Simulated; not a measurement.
# Spectral function of monolayer Zn₃In₂S₆

A single sheet of Zn₃In₂S₆, cut from the crystal (space group P3m1), with relaxed atoms (a = 3.870 Å in the plane). On the left, the states along lines of the zone; on the right, cuts at fixed wave vector, each scaled to its own maximum. Computed with LDA (a plane-wave cutoff of 420 eV and 12 × 12 × 1 k-points). Zero is the Fermi level.

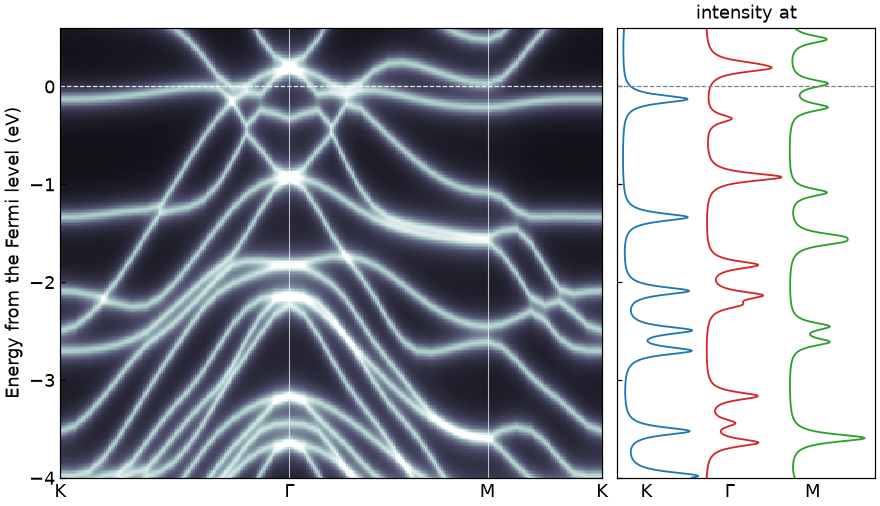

**At which energies does the curve at K peak, counting down from zero?** At −0.13, −1.34, −2.09 and −2.50 eV (and deeper ones).

**Is this a metal or does it have a gap?** Bands cross the Fermi level on this path, so the sheet is a metal in this calculation. The layer is polar: the vacuum levels on its two sides differ by 3.1 eV, and that field shifts the states of one face against those of the other.

For this picture levels are drawn 100 meV wide (full width at half height), and joined by number between the computed points, so a crossing can look like a narrow gap; bright means much weight. No photoemission matrix elements are included. Photoemission itself sees only the part below zero. Whether Zn₃In₂S₆ takes this crystal structure at room conditions isn't tested here. Counted by oxidation states this would be a semiconductor: LDA makes gaps too small and may have closed this one, or nearly so. The run has no spin–orbit coupling, which matters for In.

Measured cost: 93 s on 2 threads of Arm Neoverse V2, shared host (SCF, states at listed k-points, fields at the nuclei and DOS, LDA, Zn3In2S6, 11 atoms, k-mesh 12×12×1, cutoff 420 eV).
